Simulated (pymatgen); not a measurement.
# X-ray and neutron powder patterns of AlBiO₃

AlBiO₃, trigonal, space group R3c (No. 161), with a = 5.375 Å and c = 13.393 Å. The two patterns below are simulations from the same structure, for Cu Kα radiation (1.5418 Å) and neutrons of 1.1545 Å (without magnetic scattering). The axis Q = 4π sin θ/λ doesn’t depend on the wavelength, so lines of the same planes stand at the same place.

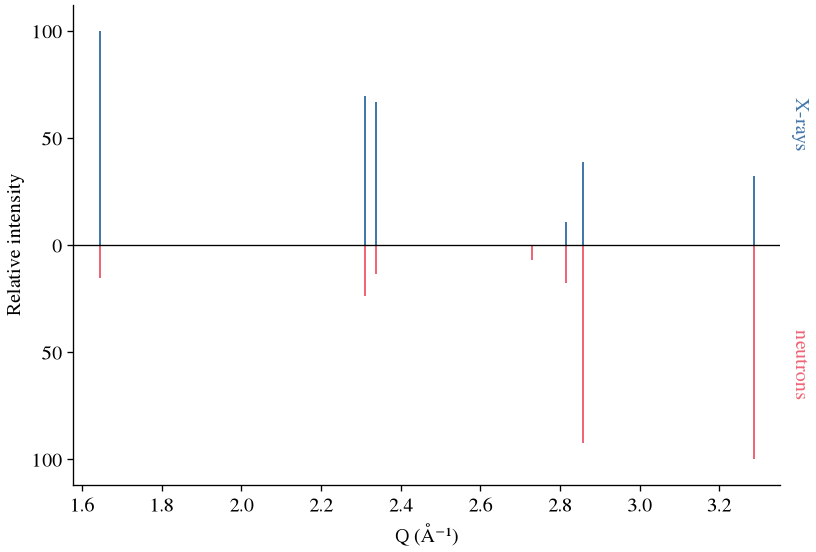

In the range that both cover, (012) (d = 3.822 Å) is the strongest line with X-rays and (024) (d = 1.911 Å) with neutrons. (024) goes from 32 % with X-rays to 100 % with neutrons. (012) goes from 100 % with X-rays to 15 % with neutrons. X-rays scatter from electrons, so Bi with 83 of them outweighs O with 8, and the atoms' scattering falls off towards high Q. Neutrons scatter from nuclei, without such a fall-off, and with scattering lengths that have nothing to do with the number of electrons: 8.5 fm for Bi, 3.4 fm for Al and 5.8 fm for O. The X-ray pattern was computed with B factors of 0.8 to 1.8 Å², the neutron pattern with B factors of 0.8 to 2.1 Å². Both patterns are scaled to their strongest line in the range shown; lines under about 0.5 % are missing.

Measured cost of the runs behind these results (pymatgen, AlBiO3), all on 1 thread of Arm Neoverse V2, shared host:

| run | wall time |
| --- | --- |
| X-ray powder pattern | 1.2 s |
| neutron powder pattern | 1.2 s |
